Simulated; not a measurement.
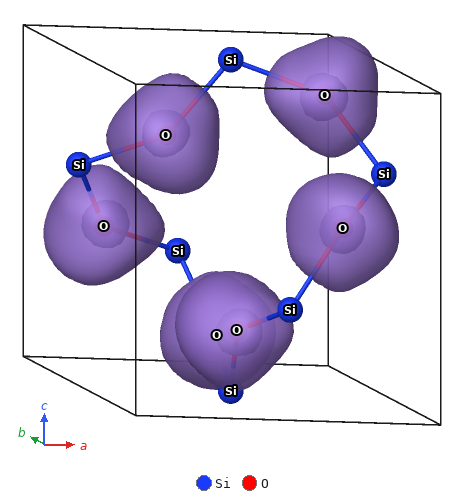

Figure 1: SiO2. Isosurface of the ELF at 0.7 (purple), seen slightly off an axis. Only the valence region is drawn (cores and ρ < 0.01 e/Å³ removed). Sticks mark near contacts.

Space group P3₁21; a point of a scan over the structure, not its minimum; changed on purpose from its base cell (mode 9 frozen in at +0.149 Å, equal normal strain along x, y and z +0.0000); not relaxed (largest force 1.6 eV/Å); PAW files of the earlier set (soft_1).

Method: DFT PBE, scalar-relativistic, plane waves, PAW.

Core electrons are frozen (PAW), and the valence fields are smoothed inside the atomic spheres.

```cif
data_structure
_symmetry_space_group_name_H-M 'P 1'
_symmetry_Int_Tables_number 1
_cell_length_a 5.0216
_cell_length_b 5.0216
_cell_length_c 5.5097
_cell_angle_alpha 90.000
_cell_angle_beta 90.000
_cell_angle_gamma 120.000
_cell_volume 120.32
loop_
_atom_site_label
_atom_site_type_symbol
_atom_site_fract_x
_atom_site_fract_y
_atom_site_fract_z
_atom_site_occupancy
Si1 Si 0.50628 0.00000 0.33333 1
Si2 Si 0.00000 0.50628 0.66667 1
Si3 Si 0.49372 0.49372 0.00000 1
O1 O 0.42783 0.25843 0.22342 1
O2 O 0.74157 0.16941 0.55675 1
O3 O 0.83059 0.57217 0.89009 1
O4 O 0.25843 0.42783 0.77658 1
O5 O 0.16941 0.74157 0.44325 1
O6 O 0.57217 0.83059 0.10991 1
```

Q: Where are the electrons localised?

A: The ELF exceeds this value in six regions on O in which the atom's valence shell and bonds are merged, counted in one cell of 9 atoms. Regions shared between cells count once. Profiles from the grid: Si–O (1.62 Å): the ELF peaks at about 0.85 between the atoms; a short, strongly polar bond.

Cost: the PBE single point behind this (9 atoms in its input) took 15 s on 2 threads of Arm Neoverse N1, with a peak memory of 0.41 GiB. Command: `dft run input.yaml --threads 2 --pin off --max-ram 4096MiB --backend cpu --events-out ev --progress --plain --runs-dir out`. The host was shared with other jobs. The program was a development build.
